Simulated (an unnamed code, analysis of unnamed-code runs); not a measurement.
**Ge_Se in monolayer GeSe: energy, spin and levels**

Question: what does Ge_Se cost in monolayer GeSe, which spin state does it take, and where do its states lie against the vacuum level? Model: a cell of 36 host atoms with 1 Se taken out and 1 Ge put in, with vacuum above and below.

Method: plane-wave PAW DFT, PBEsol; supercells relaxed in a periodic cell with vacuum, the primitive cell and the final single points with the Coulomb interaction cut along the normal, in the unnamed code.

The database entry behind the starting cell differs from later determinations by our own check (about 0.3 % short), so it need not match the best structure at ambient conditions.

## (1) The starting structure

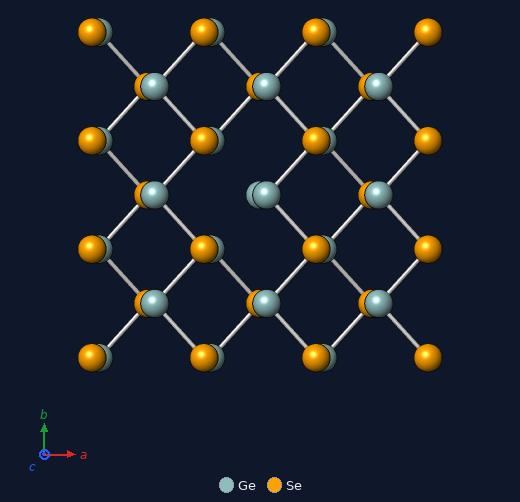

The cell as given, from above (germanium teal, selenium orange). Some periodic images of atoms are drawn too.

The cell holds 36 atoms: 19 Ge and 17 Se. Cell: a = 12.212 Å, b = 11.827 Å, c = 32.000 Å, α = 90.0°, β = 90.0°, γ = 90.0°. It derives from GeSe (GeSe monolayer (from Pnma)), repeated 3×3×1. Vacuum lies along c. Nearest the centre at fractional (0.472, 0.500, 0.459): Ge20 at 0.00 Å, Ge18 at 2.50 Å, Ge21 at 2.66 Å, Ge17 at 2.66 Å, Ge33 at 3.02 Å, Ge29 at 3.02 Å, Se7 at 3.87 Å, Se3 at 3.87 Å.

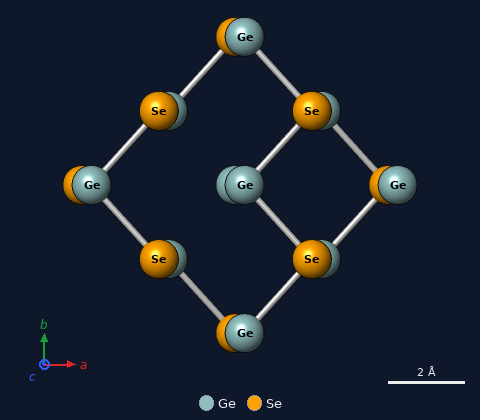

The atoms within 5 Å of the centre.

Structure file:

```xyz
36
Lattice="12.2122 0.0000 0.0000 0.0000 11.8269 0.0000 0.0000 0.0000 32.0000" Properties=species:S:1:pos:R:3
Ge   -0.0977    0.0000   14.8287
Ge    1.9376    1.9712   17.1713
Se    3.7248    3.9423   17.3190
Se    1.6894    1.9712   14.6810
Ge   -0.0977    3.9423   14.8287
Ge    1.9376    5.9135   17.1713
Se    3.7248    7.8846   17.3190
Se    1.6894    5.9135   14.6810
Ge   -0.0977    7.8846   14.8287
Ge    1.9376    9.8558   17.1713
Se    3.7248   11.8269   17.3190
Se    1.6894    9.8558   14.6810
Ge    3.9730    0.0000   14.8287
Ge    6.0083    1.9712   17.1713
Se    7.7955    3.9423   17.3190
Se    5.7601    1.9712   14.6810
Ge    3.9730    3.9423   14.8287
Ge    6.0083    5.9135   17.1713
Se    7.7955    7.8846   17.3190
Ge    5.7601    5.9135   14.6810
Ge    3.9730    7.8846   14.8287
Ge    6.0083    9.8558   17.1713
Se    7.7955   11.8269   17.3190
Se    5.7601    9.8558   14.6810
Ge    8.0437    0.0000   14.8287
Ge   10.0791    1.9712   17.1713
Se   11.8662    3.9423   17.3190
Se    9.8308    1.9712   14.6810
Ge    8.0437    3.9423   14.8287
Ge   10.0791    5.9135   17.1713
Se   11.8662    7.8846   17.3190
Se    9.8308    5.9135   14.6810
Ge    8.0437    7.8846   14.8287
Ge   10.0791    9.8558   17.1713
Se   11.8662   11.8269   17.3190
Se    9.8308    9.8558   14.6810
```

The cell's shortest repeat is 11.8 Å.

## (2) The perfect sheet

One layer is cut from the bulk crystal and relaxed, atoms and in-plane cell, with the Coulomb interaction cut along the normal so that the layer doesn't feel its images.

cell/input.yaml

```yaml
crystal:
  lattice:
    - [4.38, 0.0, 0.0]
    - [0.0, 3.82, 0.0]
    - [0.0, 0.0, 26.78382]
  atoms:
    - { symbol: Ge, position: [0.0, 0.0, 0.4480317] }
    - { symbol: Ge, position: [0.5, 0.5, 0.5519683] }
    - { symbol: Se, position: [0.891, 1.0, 0.5410912] }
    - { symbol: Se, position: [0.391, 0.5, 0.4589088] }
  periodic: [true, true, false]
basis:
  ecutwfc: 420
  xc_grid: 2
hamiltonian:
  xc: pbesol
kpoints:
  mp_grid: { grid: [8, 9, 1] }
scf:
  occupations: { method: fermi_dirac, width: 0.02 }
  max_iter: 100
relax:
  f_tol: 0.005
  max_steps: 60
  cell: {}
output:
  forces: true
checkpoint:
  write: "../cell.run"
  compress: false
  write_wavefunctions: false
  write_every: 100000
```

Started as:

```console
$ dft run input.yaml --threads 4 --pin off --max-ram 10362MiB --backend cpu --events-out ev --progress --plain --runs-dir out
```

Numbers of over 12 decimals in the logs are rounded to 6 here.

What it wrote:

```text
[... repeated set-up lines and file paths are left out, and long positions are rounded to six places ...]
Warning: crystal.periodic: the lattice vector that does not repeat stood 0.000° off the slab's normal, 26.784 Å along it as the deck builds it. [...]
crystal.periodic: the lattice vector that does not repeat stood 0.000° off the slab's normal, 26.784 Å along it as the deck builds it. [...]
Engine: dft, x86_64-unknown-linux-gnu
Pseudopotentials: kind: paw
Pseudopotential: Ge, paw, valence charge 14, recommended cutoff 420 eV (normal), Ge.paw
Pseudopotential: Se, paw, valence charge 16, recommended cutoff 420 eV (normal), Se.paw
Functional definition: PBEsol
  exchange = pbesol_x
  correlation = pbesol_c
Crystal: 4 atoms, lattice volume = 491.368 Å³
Basis set: ecut = 420 eV, 9685 PW (Γ), exchange–correlation on 60×54×400 points (8 copies of the dense FFT grid, shifted against one another)
Bands: 36, of which v1, the nominal top of the filled ones, is band 30 counted from 1 (29 counted from 0)
Symmetry: 4 space group operations
Space group: Pmn21 (ITA 31), of the structure as read, at distance tolerance 7.9e-5 Å
k-points: 25 of 72 (time reversal used)
Non-local potential: Ge, projectors of the file, l = 0: 2, l = 1: 2, l = 2: 3, l = 3: 1
Non-local potential: Se, projectors of the file, l = 0: 2, l = 1: 2, l = 2: 3, l = 3: 1
PAW form: soft (Blöchl's): semilocal exchange-correlation on the pseudo side does not see the compensation charge
PAW frozen core: Ge, regenerated for the run's functional, and the local potential with it (the file was generated under x = pbe(κ = 0.804, μ = 0.219515), c = pbe(β = 0.066725))
PAW frozen core: Se, regenerated for the run's functional, and the local potential with it (the file was generated under x = pbe(κ = 0.804, μ = 0.219515), c = pbe(β = 0.066725))
PAW one-centre angular grid: Ge, 590 points (default); XC on 64 Gauss nodes
PAW one-centre angular grid: Se, 590 points (default); XC on 64 Gauss nodes
Initial density: superposition of atomic densities (neutral atoms: chi_scale 0, normalization atom), corrected by the library's trained network
Initial wavefunctions: pseudopotential atomic-orbital guess
Functional: x = pbesol(κ = 0.804, μ = 0.123457), c = pbesol(β = 0.046)
SCF iter   1: F=—  HF=-19355.948997 eV  |F-HF|=—  |Δ(HF+E_count)|=         —  Δρ=1.12e-3  dr2=1.22e-2  ethr=1.77e-3  ⟨swp⟩=11.5  Hψ=4670  notcnv=0
preconditioner: auto → Resta (q_TF=auto, 1.922 Å⁻¹)  ε∞=1.7  [insulator: Δε(μ)=1.157 eV  Ē_g=8.950 eV  σ=0.020 eV  W_gap=1.00  n_scr=56 (ndim 8)  ℏωp=7.5 eV  f_vac=0.775  D(μ)=0.00/eV (n_scr^D=0)  ε∞_Penn≈1.7  vacuum switching on, ρ_ref=5.8e-3 e/Å³]
[...]
relax step   5: F+E_penalty+E_count = -19356.04923681 eV  Δ(F+E_penalty+E_count) = -2.773e-2 eV  max|allowed force component| = 3.657e-2 eV/Å  Δτ_max = 0.0478 Å  P = +0.099 N/m  Ω = 474.402 Å³  energy of the carried Pulay correction = +4.139e-4 eV  fix = [c, alpha, beta]  reactions: c +0.000 N/m  (5 SCF iters, dr2 threshold 4.00e-7 eV, accepted)
[...]
relax step   9: F+E_penalty+E_count = -19356.05586366 eV  Δ(F+E_penalty+E_count) = +5.262e-4 eV  max|allowed force component| = 1.931e-3 eV/Å  Δτ_max = 0.0000 Å  P = -0.002 N/m  Ω = 471.293 Å³  fix = [c, alpha, beta]  reactions: c +0.000 N/m  stress off target by 1.45e-2 N/m on what of the cell is left free  SCF on the basis re-selected at this cell (its energy is not comparable with the rows above)  (7 SCF iters)
basis re-selected at this cell: Δ(F+E_penalty+E_count) = +5.262e-4 eV, ΔP = +0.001 N/m vs the last step (what re-selecting the basis moved, of the pressure what is left beyond the Pulay correction that the steps carried, after the strain that the cell walked [...]
SCF converged after 7 iterations
Free energy (F): -19356.055864 eV
Harris-Foulkes:  -19356.055864 eV  (|F-HF|=1.12e-9)
Internal energy: -19356.055864 eV  (E = F + TS)
E sigma→0 (E₀):  -19356.055864 eV
Fermi energy:    -3.856376 eV
--- Per-component energies (eV) ---
  E_band       = -1828.852387
  E_kinetic    = 455.906272
  E_local      = -127254.227275  (includes V_loc(G=0)·N_el)
  E_nonlocal   = -353.857367
  E_hartree    = 62909.638011
  E_xc         = -355.801919
  E_vxc        = -324.066793  (∫ρ·V_xc dr)
  E_paw        = -7683.562491  (= ΣΔE_a)
  E_vpaw       = -171.882260  (= ΣTr[D̂ρ^β])
  E_aug_tail   = -0.000569  (compensation charges beyond the density's cutoff)
  E_ewald      = 52921.996701
  E_core_change = 3.852773  (= ΣΔE_core)
  E_smearing   = -0.000000  (= −TS)
  E_closure    = -0.000000  (closes the sum)
  Σ components = -19356.055864   (vs F -19356.055864, Δ=0.00e0)
--- Forces (eV/Å), atoms counted from 1 ---
  atom   1  Ge    -0.00005722    -0.00000000    -0.00193064
  atom   2  Ge    -0.00005722    -0.00000000     0.00193064
  atom   3  Se     0.00005708     0.00000000     0.00124507
  atom   4  Se     0.00005708     0.00000000    -0.00124507
  max |Σ_I F_I| component: 2.63e-7 eV/Å
--- 2D stress c σ (N/m, compression-positive) ---
        0.011108       0.000000       0.000000
        0.000000      -0.014502       0.000000
        0.000000       0.000000       0.000000
  P = ½ c Tr σ = -0.0017 N/m
--- Relaxed structure (8 steps of the walk, 8 accepted, 1 SCFs on fresh bases) ---
  F+E_penalty+E_count = -19356.05586366 eV   max|allowed force component| = 1.931e-3 eV/Å   (the final SCF, on the basis selected at the relaxed cell)
  cell:  # Å, volume = 471.2928 Å³
    - [4.070724, 0.0, 0.0]
    - [0.0, 3.942304, 0.0]
    - [0.0, 0.0, 29.367638371624]
  atoms:
    - { symbol: Ge, position: [-0.024011, 0, 0.416125] }
    - { symbol: Ge, position: [0.475989, 0.5, 0.495893] }
    - { symbol: Se, position: [0.915011, 1.0, 0.500922] }
    - { symbol: Se, position: [0.415011, 0.5, 0.411096] }
```

Wall time 37 s (4 threads of Intel Xeon 6975P-C (Granite Rapids), shared host); peak memory 1 GiB.

The in-plane vectors went from 4.380 and 3.820 Å, as in the bulk, to 4.071 and 3.942 Å; the layer is 2.64 Å thick between its outer atoms.

## (3) Does the sheet stay flat and symmetric?

The defect-free supercell is relaxed from atoms displaced by 0.08 Å at random. A buckling or a charge-density wave of the sheet itself would otherwise be counted to the defect.

pristine.relax/input.yaml

```yaml
crystal:
  lattice:
    - [12.2121709967, 0.0, 0.0]
    - [0.0, 11.8269132088, 0.0]
    - [0.0, 0.0, 15.0]
  atoms:
    - { symbol: Ge, position: [-0.0080035047, 0.0, 0.4219139852] }
    - { symbol: Ge, position: [0.158663162, 0.1666666667, 0.5780860148] }
    - { symbol: Se, position: [0.3050035047, 0.3333333333, 0.5879325135] }
    - { symbol: Se, position: [0.138336838, 0.1666666667, 0.4120674865] }
[... 26 atom lines left out ...]
    - { symbol: Se, position: [0.9716701713, 0.6666666667, 0.5879325135] }
    - { symbol: Se, position: [0.8050035047, 0.5, 0.4120674865] }
    - { symbol: Ge, position: [0.658663162, 0.6666666667, 0.4219139852] }
    - { symbol: Ge, position: [0.8253298287, 0.8333333333, 0.5780860148] }
    - { symbol: Se, position: [0.9716701713, 1.0, 0.5879325135] }
    - { symbol: Se, position: [0.8050035047, 0.8333333333, 0.4120674865] }
basis:
  ecutwfc: 420
  xc_grid: 2
hamiltonian:
  xc: pbesol
kpoints:
  mp_grid: { grid: [1, 1, 1] }
scf:
  occupations: { method: fermi_dirac, width: 0.01 }
  max_iter: 100
output:
  forces: true
relax:
  f_tol: 0.015
  max_steps: 100
  random_displacement: { amplitude: 0.08, seed: 7654 }
```

What it wrote:

```text
[...]
Crystal: 36 atoms, lattice volume = 2166.484 Å³
Basis set: ecut = 420 eV, 42345 PW (Γ), exchange–correlation on 180×160×216 points (8 copies of the dense FFT grid, shifted against one another)
Bands: 324, of which v1, the nominal top of the filled ones, is band 270 counted from 1 (269 counted from 0)
Symmetry: 1 space group operations
k-points: 1
[...]
SCF iter   1: F=—  HF=-174204.484168 eV  |F-HF|=—  |Δ(HF+E_count)|=         —  Δρ=1.87e-3  dr2=2.47e-1  ethr=1.77e-3  ⟨swp⟩=6.0  Hψ=1150  notcnv=0  defer=21
[...]
SCF iter   8: F=-174204.416672 eV  HF=-174204.416670 eV  |F-HF|=1.57e-6  |Δ(HF+E_count)|=   1.26e-5  Δρ=5.81e-6  dr2=9.95e-7  ethr=1.04e-9  ⟨swp⟩=4.0  Hψ=941  notcnv=0
SCF 1 converged in 8 iterations: F = -174204.416672 eV  dr2 = 9.95e-7
[...]
- { symbol: Ge, position: [0.160747, 0.500738, 0.580420] }
    - { symbol: Se, position: [0.302877, 0.667540, 0.590801] }
    - { symbol: Se, position: [0.136120, 0.500916, 0.410568] }
    - { symbol: Ge, position: [-0.006053, 0.667437, 0.420805] }
    - { symbol: Ge, position: [0.160586, 0.834237, 0.580157] }
    - { symbol: Se, position: [0.302749, 1.000830, 0.590545] }
    - { symbol: Se, position: [0.136227, 0.833994, 0.410289] }
    - { symbol: Ge, position: [0.327351, 0.000753, 0.420651] }
    - { symbol: Ge, position: [0.494030, 0.167235, 0.580327] }
    - { symbol: Se, position: [0.636053, 0.334088, 0.590859] }
    - { symbol: Se, position: [0.469431, 0.167557, 0.410460] }
[...]
- { symbol: Ge, position: [0.660672, 0.334091, 0.420977] }
    - { symbol: Ge, position: [0.827170, 0.500664, 0.580434] }
    - { symbol: Se, position: [0.969298, 0.667535, 0.590667] }
    - { symbol: Se, position: [0.802803, 0.500776, 0.410560] }
    - { symbol: Ge, position: [0.660609, 0.667408, 0.420782] }
    - { symbol: Ge, position: [0.827252, 0.834118, 0.580161] }
    - { symbol: Se, position: [0.969535, 1.000752, 0.590370] }
    - { symbol: Se, position: [0.802701, 0.834211, 0.410293] }
[key lines of the parts left out:]
SCF converged after 7 iterations
Free energy (F): -174205.254570 eV
Fermi energy:    1.180125 eV
```

It took 23 s on 4 threads; peak memory 2.4 GiB.

At the zone centre alone the symmetric supercell lies within 15 meV an atom of the primitive cell's dense mesh.

It ends 0.214 eV below the symmetric cell. The symmetric sheet was kept as the host all the same, so this gain is counted to the defect and the formation energies may be low by as much.

## (4) Band edges against the vacuum level

With the interaction cut along the normal, the potential far from the sheet is the zero of energy, so band edges and defect states of different cells share one scale, as long as a cell has no dipole along the normal.

host/input.yaml

```yaml
crystal:
  lattice:
    - [4.0707236656, 0.0, 0.0]
    - [0.0, 3.9423044029, 0.0]
    - [0.0, 0.0, 32.0]
  atoms:
    - { symbol: Ge, position: [-0.024010514, 0.0, 0.4633971806] }
    - { symbol: Ge, position: [0.475989486, 0.5, 0.5366028194] }
    - { symbol: Se, position: [0.915010514, 1.0, 0.5412183657] }
    - { symbol: Se, position: [0.415010514, 0.5, 0.4587816343] }
  periodic: [true, true, false]
basis:
  ecutwfc: 420
  xc_grid: 2
hamiltonian:
  xc: pbesol
kpoints:
  mp_grid: { grid: [3, 3, 1] }
  band_path: { path: [VBM, CBM], npoints: 1 }
scf:
  occupations: { method: fixed }
  max_iter: 100
output:
  forces: true
  eigenvalues: true
  write_potential: true
  volumetric_format: npy
```

What it wrote:

```text
[...]
Crystal: 4 atoms, lattice volume = 513.537 Å³
Basis set: ecut = 420 eV, 10075 PW (Γ), exchange–correlation on 60×54×432 points (8 copies of the dense FFT grid, shifted against one another)
Bands: 36, of which v1, the nominal top of the filled ones, is band 30 counted from 1 (29 counted from 0)
Symmetry: 4 space group operations
[...]
k-points: 4 of 9 (time reversal used)
[...]
SCF iter   1: F=—  HF=-19356.126044 eV  |F-HF|=—  |Δ(HF+E_count)|=         —  Δρ=1.25e-3  dr2=2.82e-2  ethr=1.77e-3  ⟨swp⟩=7.0  Hψ=581  notcnv=0  defer=15
[...]
SCF iter   7: F=-19356.115632 eV  HF=-19356.115632 eV  |F-HF|=8.06e-8  |Δ(HF+E_count)|=   8.10e-7  Δρ=2.06e-6  dr2=1.94e-8  ethr=1.67e-10  ⟨swp⟩=27.2  Hψ=1598  notcnv=0
SCF 1 converged in 7 iterations: F = -19356.115632 eV  dr2 = 1.94e-8
  Residual-converged pass: ⟨swp⟩=1.0  Hψ=160  notcnv=0  max |occ|·‖R‖ = 6.8e-9 eV (tolerance 1.0e-8 eV)  dr2=1.94e-8  dr2_onsite=5.76e-9  max |Δocc| = 0.0e0
[...]
NSCF: frozen V_eff on 16 k-points
[...]
WARN: The input density's exchange-correlation potential varies sharply where the density is thin. Do not read a vacuum level from v_tot or v_xc, or from such a field of the output density. [...]
SCF converged after 7 iterations
Free energy (F): -19356.115632 eV
[...]
Internal energy: -19356.115632 eV  (E = F + TS)
E sigma→0 (E₀):  -19356.115632 eV
Fermi energy:    -4.581767 eV
[...]
--- Forces (eV/Å), atoms counted from 1 ---
  atom   1  Ge     0.11232582    -0.00000000    -0.28691505
  atom   2  Ge     0.11232582    -0.00000000     0.28691505
  atom   3  Se    -0.11232469     0.00000000     0.34737771
  atom   4  Se    -0.11232469     0.00000000    -0.34737771
  max |Σ_I F_I| component: 2.25e-6 eV/Å
--- Band table (eV) ---
[...]
[... further k-points left out ...]
  ° read free of the cell's end (the report's vacuum.weakly_bound_levels)
```

Run time: 11 s. Hardware: 4 threads; peak memory 0.9 GiB.

The band edges were searched for over the zone, on the density of this mesh. The valence top lies 4.34 eV and the conduction bottom 3.49 eV below the vacuum level: a gap of 0.85 eV.

(Continued in part 2 of 3.)

[Logs are printed without paths, hosts, clocks, repeated set-up lines and the standing remarks that a program may print on its own settings, such as how far it seeks lower states.]

[Hosts, paths, dates, database ids (printed as entryN), source tags and the programs' standing remarks are cut or masked in the printed files.]

[Maps of the electrostatic potential energy from the unnamed code leave out the sawtooth potential of an applied field or a dipole correction, so their vacuum need not be flat.]
